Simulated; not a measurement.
**CaSi3Ir (I4mm): phonon-mediated transition temperature**

What Tc do the phonons of CaSi3Ir (I4mm) give, and how does it depend on μ*? The cell shown first is a relaxed one, from steps not shown here.

Method: DFT PBEsol, scalar-relativistic, plane waves, PAW.

Experimental background.

“Large spin-orbit splitting and weakly-anisotropic superconductivity revealed with single-crystalline noncentrosymmetric CaIrSi3” (2012, arxiv:1208.4226) reports for CaIrSi3, by specific heat (flux-grown single crystals, nearly 100% superconducting volume fraction): superconducting transition temperature (thermodynamic Tc in zero field from entropy conservation) 3.3 K.

### Step 1. The cell after earlier relaxation steps

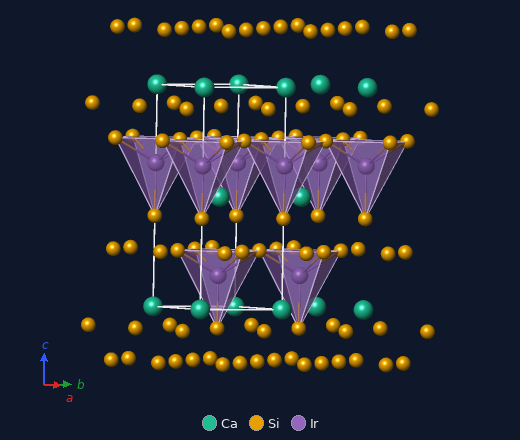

Start, viewed slightly off an axis; calcium teal, silicon orange, iridium purple. 1×2×1 cells are drawn. This picture shows the conventional cell, with its axes. Some periodic images of atoms are drawn too.

As a file:

```cif
data_structure
_symmetry_space_group_name_H-M 'P 1'
_symmetry_Int_Tables_number 1
_cell_length_a 5.7333
_cell_length_b 5.7333
_cell_length_c 5.7333
_cell_angle_alpha 137.341
_cell_angle_beta 137.341
_cell_angle_gamma 61.914
_cell_volume 85.52
loop_
_atom_site_label
_atom_site_type_symbol
_atom_site_fract_x
_atom_site_fract_y
_atom_site_fract_z
_atom_site_occupancy
Ca1 Ca 0.99961 0.99961 0.00000 1
Si2 Si 0.40932 0.40932 0.00000 1
Si3 Si 0.25916 0.75916 0.50000 1
Si4 Si 0.75916 0.25916 0.50000 1
Ir5 Ir 0.64687 0.64687 0.00000 1
```

### Step 2. Coupling and resistivity: q 3×3×3, k 9×9×9, scattering 16×16×16

The run that gives the couplings also evaluates McMillan's and Allen and Dynes's formulas and, where asked, the Eliashberg equations, over a range of μ*.

input.yaml

```yaml
crystal:
  lattice:
    - [-2.0853641158, 2.0853641158, 4.9165838051]
    - [2.0853641158, -2.0853641158, 4.9165838051]
    - [2.0853641158, 2.0853641158, -4.9165838051]
  atoms:
    - { symbol: Ca, position: [0.999606579, 0.999606579, 0.0] }
    - { symbol: Si, position: [0.4093247903, 0.4093247903, 0.0] }
    - { symbol: Si, position: [0.2591635511, 0.7591635511, 0.5] }
    - { symbol: Si, position: [0.7591635511, 0.2591635511, 0.5] }
    - { symbol: Ir, position: [0.6468715387, 0.6468715387, 0.0] }
kpoints:
  mp_grid: { grid: [9, 9, 9] }
hamiltonian:
  xc: pbesol
scf:
  occupations: { method: methfessel_paxton, width: 0.2 }
output:
  eigenvalues: true
phonons:
  method: dfpt
  qmesh: [3, 3, 3]
  temperatures: { t_max: 1000, t_step: 50 }
  qpath:
    path:
      - [0.0, 0.0, 0.0]
      - [0.0, 0.0, 0.5]
      - [0.25, 0.25, 0.25]
      - [0.0, 0.5, 0.0]
      - [0.0, 0.0, 0.0]
      - [0.5, 0.5, -0.5]
    npoints: 6
  electrical_resistivity:
    mesh: [16, 16, 16]
    temperatures: [20.0, 50.0, 80.0, 100.0, 150.0, 200.0, 273.0, 300.0, 400.0, 500.0, 600.0, 800.0]
  superconductivity: { mesh: [16, 16, 16] }
```

Started as:

```sh
$ dft run input.yaml --threads 16 --pin off --max-ram 61440MiB --backend cuda --events-out ev --progress --plain --runs-dir out
```

Numbers of over 12 decimals in the logs are rounded to 6 here.

Output:

```text
Engine: dft, aarch64-unknown-linux-gnu
Pseudopotentials: kind: paw
Pseudopotential: Ca, paw, valence charge 10, recommended cutoff 420 eV (normal), Ca.paw
Pseudopotential: Si, paw, valence charge 4, recommended cutoff 420 eV (normal), Si.paw
Pseudopotential: Ir, paw, valence charge 17, recommended cutoff 420 eV (normal), Ir.paw
Functional definition: PBEsol
  exchange = pbesol_x
  correlation = pbesol_c
[...]
Crystal: 5 atoms, lattice volume = 85.524 Å³
Basis set: ecut = 420 eV, 1661 PW (Γ), exchange–correlation on 80×80×80 points (8 copies of the dense FFT grid, shifted against one another)
Bands: 25, of which v1, the nominal top of the filled ones, is band 20 counted from 1 (19 counted from 0)
Symmetry: 8 space group operations
k-points: 75 of 729 (time reversal used)
Non-local potential: Ca, projectors of the file, l = 0: 3, l = 1: 2, l = 2: 2
Non-local potential: Si, projectors of the file, l = 0: 2, l = 1: 2, l = 2: 2
Non-local potential: Ir, projectors of the file, l = 0: 3, l = 1: 2, l = 2: 2, l = 3: 1
PAW form: soft (Blöchl's): semilocal exchange-correlation on the pseudo side does not see the compensation charge
PAW frozen core: Ca, regenerated for the run's functional, and the local potential with it (the file was generated under x = pbe(κ = 0.804, μ = 0.219515), c = pbe(β = 0.066725))
PAW frozen core: Si, regenerated for the run's functional, and the local potential with it (the file was generated under x = pbe(κ = 0.804, μ = 0.219515), c = pbe(β = 0.066725))
PAW frozen core: Ir, regenerated for the run's functional, and the local potential with it (the file was generated under x = pbe(κ = 0.804, μ = 0.219515), c = pbe(β = 0.066725))
PAW one-centre angular grid: Ca, 110 points (default); XC on 64 Gauss nodes
PAW one-centre angular grid: Si, 110 points (default); XC on 64 Gauss nodes
PAW one-centre angular grid: Ir, 590 points (default); XC on 64 Gauss nodes
Initial density: superposition of atomic densities (neutral atoms: chi_scale 0, normalization atom), corrected by the library's trained network
Initial wavefunctions: pseudopotential atomic-orbital guess
[...]
Functional: x = pbesol(κ = 0.804, μ = 0.123457), c = pbesol(β = 0.046)
SCF iter   1: F=—  HF=-15460.674842 eV  |F-HF|=—  |Δ(HF+E_count)|=         —  Δρ=4.38e-3  dr2=2.69e-2  ethr=1.77e-3  ⟨swp⟩=7.1  Hψ=9620  notcnv=0
preconditioner: auto → Kerker (q_TF=auto, 2.394 Å⁻¹)  [metal: Δε(μ)=0.012 eV  Ē_g=10.780 eV  σ=0.200 eV  W_gap=0.05  n_scr=14 (ndim 8)  ℏωp=21.6 eV  f_vac=0.000  D(μ)=1.94/eV (n_scr^D=10)]
SCF iter   2: F=—  HF=-15460.671277 eV  |F-HF|=—  |Δ(HF+E_count)|=   3.57e-3  S|Δr|=    0.00e0  Δρ=2.62e-3  dr2=1.13e-2  ethr=6.91e-5  ⟨swp⟩=1.1  Hψ=2481  notcnv=0
[...]
SCF iter  10: F=-15460.668368 eV  HF=-15460.668368 eV  |F-HF|=3.64e-12  |Δ(HF+E_count)|=  1.82e-11  S|Δr|=    0.00e0  Δρ=7.71e-8  dr2=7.05e-12  ethr=1.00e-12  ⟨swp⟩=5.4  Hψ=8793  notcnv=0
SCF 1 converged in 10 iterations: F = -15460.668368 eV  dr2 = 7.05e-12
  greatest PAW one-centre occupation: 1.000 electrons in one spin orbital (limit 2), on the Ir atom at site 4 (counted from 0), in its partial waves of l = 0
phonons: the bands overlap, so this run is a metal and interpolates without the dipole-dipole term. If the crystal is really an insulator or semiconductor, its LO-TO splitting is missing
[...]
NSCF: frozen V_eff on 75 k-points, pencils in batches of 32, up to order 100
[...]
NSCF: frozen V_eff on 75 k-points
[...]
DFPT response loops at q = (0, 0, 0) (fractional): preconditioner auto → Kerker (q_TF=auto, 2.394 Å⁻¹) (partly filled bands, converged f_vac=0.000); β = 1.00, the filter's whole step (`scf.mixing.beta` (0.50) is not read by the response loops under this deck's `scf.mixing.preconditioner`; to damp them name `kerker` or `kerker_dos`, under which they read `scf.mixing.beta`, and type it under 1.00, their step now; both keys bind the ground state too); Anderson in place of MSR1; while a model of the screening serves, it and β = 1 on shorter waves in the place of filter and β
[...]
NSCF: frozen V_eff on 75 k-points
[...]
DFPT response loops at q = (0, 0, 0.333333) (fractional): mixed as the last ones told, above
[...]
SCF 2 converged in 10 iterations: F = -15460.668368 eV  dr2 = 7.05e-12
[...]
SCF converged after 10 iterations
[...]
Hall coefficient in a weak field at 50 K (a third of the trace): 3.111e-10 m³/C (as a tensor it moves by 11.7 % between the two finest meshes); by each state's relaxation time: 2.830e-10 m³/C; by a constant relaxation time: 2.301e-10 m³/C
  mean free path at 80 K (of a tensor a third of its trace): 47.5 nm by what each carries, 40.4 by the Fermi surface alone
  Hall coefficient in a weak field at 80 K (a third of the trace): 3.216e-10 m³/C (as a tensor it moves by 12.6 % between the two finest meshes); by each state's relaxation time: 3.112e-10 m³/C; by a constant relaxation time: 2.309e-10 m³/C
  mean free path at 100 K (of a tensor a third of its trace): 30.0 nm by what each carries, 25.9 by the Fermi surface alone
  Hall coefficient in a weak field at 100 K (a third of the trace): 3.190e-10 m³/C (as a tensor it moves by 13.5 % between the two finest meshes); by each state's relaxation time: 3.135e-10 m³/C; by a constant relaxation time: 2.311e-10 m³/C
  mean free path at 150 K (of a tensor a third of its trace): 14.7 nm by what each carries, 12.9 by the Fermi surface alone
  Hall coefficient in a weak field at 150 K (a third of the trace): 3.071e-10 m³/C (as a tensor it moves by 14.9 % between the two finest meshes); by each state's relaxation time: 3.060e-10 m³/C; by a constant relaxation time: 2.300e-10 m³/C
  mean free path at 200 K (of a tensor a third of its trace): 9.61 nm by what each carries, 8.58 by the Fermi surface alone
  Hall coefficient in a weak field at 200 K (a third of the trace): 2.975e-10 m³/C (as a tensor it moves by 15.4 % between the two finest meshes); by each state's relaxation time: 2.974e-10 m³/C; by a constant relaxation time: 2.281e-10 m³/C
  mean free path at 273 K (of a tensor a third of its trace): 6.47 nm by what each carries, 5.81 by the Fermi surface alone
  Hall coefficient in a weak field at 273 K (a third of the trace): 2.883e-10 m³/C (as a tensor it moves by 15.7 % between the two finest meshes); by each state's relaxation time: 2.885e-10 m³/C; by a constant relaxation time: 2.253e-10 m³/C
  mean free path at 300 K (of a tensor a third of its trace): 5.79 nm by what each carries, 5.21 by the Fermi surface alone
  Hall coefficient in a weak field at 300 K (a third of the trace): 2.859e-10 m³/C (as a tensor it moves by 15.8 % between the two finest meshes); by each state's relaxation time: 2.861e-10 m³/C; by a constant relaxation time: 2.244e-10 m³/C
  mean free path at 400 K (of a tensor a third of its trace): 4.22 nm by what each carries, 3.80 by the Fermi surface alone
  Hall coefficient in a weak field at 400 K (a third of the trace): 2.803e-10 m³/C (as a tensor it moves by 16.2 % between the two finest meshes); by each state's relaxation time: 2.803e-10 m³/C; by a constant relaxation time: 2.223e-10 m³/C
  mean free path at 500 K (of a tensor a third of its trace): 3.36 nm by what each carries, 3.01 by the Fermi surface alone
  Hall coefficient in a weak field at 500 K (a third of the trace): 2.778e-10 m³/C (as a tensor it moves by 16.6 % between the two finest meshes); by each state's relaxation time: 2.776e-10 m³/C; by a constant relaxation time: 2.216e-10 m³/C
  mean free path at 600 K (of a tensor a third of its trace): 2.81 nm by what each carries, 2.50 by the Fermi surface alone
  Hall coefficient in a weak field at 600 K (a third of the trace): 2.771e-10 m³/C (as a tensor it moves by 16.8 % between the two finest meshes); by each state's relaxation time: 2.767e-10 m³/C; by a constant relaxation time: 2.217e-10 m³/C
  mean free path at 800 K (of a tensor a third of its trace): 2.14 nm by what each carries, 1.89 by the Fermi surface alone
  Hall coefficient in a weak field at 800 K (a third of the trace): 2.786e-10 m³/C (as a tensor it moves by 17.0 % between the two finest meshes); by each state's relaxation time: 2.776e-10 m³/C; by a constant relaxation time: 2.231e-10 m³/C
  the resistivity times a path that all electrons share, by the Fermi surface of the deck's mesh alone (a third of the trace): 1.562e-15 Ω·m²
  not converged in the mesh (λ; λ_tr; the resistivity at 20 K by 27.39 %; the resistivity at 50 K by 23.78 %; the resistivity at 80 K by 23.04 %; the resistivity at 100 K by 22.71 %; the resistivity at 150 K by 21.94 %; the resistivity at 200 K by 21.20 %; the resistivity at 273 K by 20.29 %; the resistivity at 300 K by 20.01 %; the resistivity at 400 K by 19.11 %; the resistivity at 500 K by 18.38 %; the resistivity [...]
  vibrations of 27 cells: unjudged by the run; compare a larger repeat
  the changes of the potential over all sites missed a rigid shift's by 0.00 % (the site terms' by 0.06 %)
  at the force constants' own smearing the fine mesh and the k-points of their solves give squared frequencies that differ by 3.3 % of the larger at the most, at (0.3333, -0.3333, 0.3333)
--- Superconductivity: potentials and phonons of a 3×3×3 supercell ---
           mesh         λ    ħω_log (meV)  μ* declared at (meV)
       16×16×16    0.5398          19.625               25.936
          8×8×8    0.5298          19.932               25.999
          4×4×4    0.3666          20.356               26.269
  λ by the species' shares of the modes' patterns: Ca 0.0934, Si 0.2896, Ir 0.1568
  with the Fermi level up to 54.5 meV (the hardest mode) off, states and modes as they are: density of states 0.8997 to 1.0998 /eV of one spin and cell, λ 0.5223 to 0.6381
  transition temperature on the deck's mesh (K), isotropic and anisotropic, restricted to the Fermi surface (FSR) and over the full bandwidth (FBW), and the last with the density of states resolved in a narrower window:
        μ*   McMillan   Allen–Dynes      iso. FSR      iso. FBW    aniso. FSR    aniso. FBW  narrow window
      0.08      4.701         4.840         4.324         4.342         4.470         4.499          4.495
      0.10      3.687         3.786         3.275         3.287         3.413         3.435          3.432
      0.12      2.795         2.863         2.400         2.406         2.526         2.540          2.541
      0.13      2.396         2.452         2.025         2.028         2.145         2.155          2.157
      0.14      2.031         2.077         1.691         1.691         1.804         1.810          1.813
      0.16      1.401         1.430         1.137         1.133         1.235         1.235          1.239
      0.20      0.536         0.546         0.428         0.420         0.491         0.485          0.491
  isotope coefficients −∂ln Tc/∂ln M under μ* = 0.13, the force constants as they are, of the isotropic transitions restricted to the Fermi surface and over the full bandwidth: Ca 0.032 and 0.032, Si 0.165 and 0.166, Ir 0.155 and 0.155
  gaps at the Fermi level over the full bandwidth under μ* = 0.1, 0.859 K: 0.416 to 0.753 meV
  gaps at the Fermi level over the full bandwidth under μ* = 0.13, 0.539 K: 0.249 to 0.486 meV
  gaps at the Fermi level over the full bandwidth under μ* = 0.16, 0.309 K: 0.134 to 0.288 meV
  converged in the mesh: between neighbouring meshes, the two finest first, λ moves by 1.86 % and 30.80 % and the anisotropic transition temperature over the full bandwidth at μ* = 0.13 by 4.15 % and 89.31 %; converged means that the two finest part by at most 2.00 % and 5.00 %
  vibrations of 27 cells: unjudged by the run; compare a larger repeat
  the changes of the potential over all sites missed a rigid shift's by 0.00 % (the site terms' by 0.06 %)
  at the force constants' own smearing the fine mesh and the k-points of their solves give squared frequencies that differ by 3.3 % of the larger at the most, at (0.3333, -0.3333, 0.3333)
```

Wall time 75 s (1 × NVIDIA GB200 with 16 threads of Arm Neoverse V2, shared host); peak memory 6.2 GiB.

This step gave:

```
volume per atom                                                                : 17.10 Å³
metallic on mesh                                                               : yes
gap on the k-mesh                                                              : 0 eV
zero-point energy                                                              : 0.2084 eV/cell
share of imaginary modes in the plain interpolation between solved wavevectors : 0
highest frequency, solved or plainly interpolated                              : 440 cm⁻¹
Debye temperature (second moment)                                              : 460 K
resistivity at 300 K                                                           : 29.95 μΩ cm, mean of the axes
coupling constant λ                                                            : 0.5398
density of states at the Fermi level                                           : 0.9441 states/eV a spin and cell
log mean phonon energy ħω_log                                                  : 19.63 meV
transport coupling constant λ_tr                                               : 0.5292, 0.5292, 0.5343 (xx, yy, zz)
Drude plasma energy                                                            : 4.2, 4.2, 4.845 eV (xx, yy, zz)
resistivity times mean free path                                               : 16.96, 16.96, 12.93 × 10⁻¹⁶ Ω m² (xx, yy, zz)
second-moment phonon energy ħω₂                                                : 25.94 meV
```

Transition temperatures:

```
  μ*  McMillan Tc (K)  Allen–Dynes Tc (K)  isotropic Fermi-surface Tc (K)  isotropic full bandwidth Tc (K)  anisotropic Fermi-surface Tc (K)  anisotropic full bandwidth Tc (K)  anisotropic narrow window Tc (K)
0.08              4.7                4.84                            4.32                             4.34                              4.47                                4.5                              4.49
 0.1             3.69                3.79                            3.27                             3.29                              3.41                               3.43                              3.43
0.12             2.79                2.86                             2.4                             2.41                              2.53                               2.54                              2.54
0.13              2.4                2.45                            2.03                             2.03                              2.15                               2.16                              2.16
0.14             2.03                2.08                            1.69                             1.69                               1.8                               1.81                              1.81
0.16              1.4                1.43                            1.14                             1.13                              1.23                               1.23                              1.24
 0.2            0.536               0.546                           0.428                             0.42                             0.491                              0.485                             0.491
```

(Part 1 of 2 ends here.)

[Logs are printed without paths, hosts, clocks, repeated set-up lines and the standing remarks that a program may print on its own settings, such as how far it seeks lower states.]

[Hosts, paths, dates, database ids (printed as entryN), source tags and the programs' standing remarks are cut or masked in the printed files.]
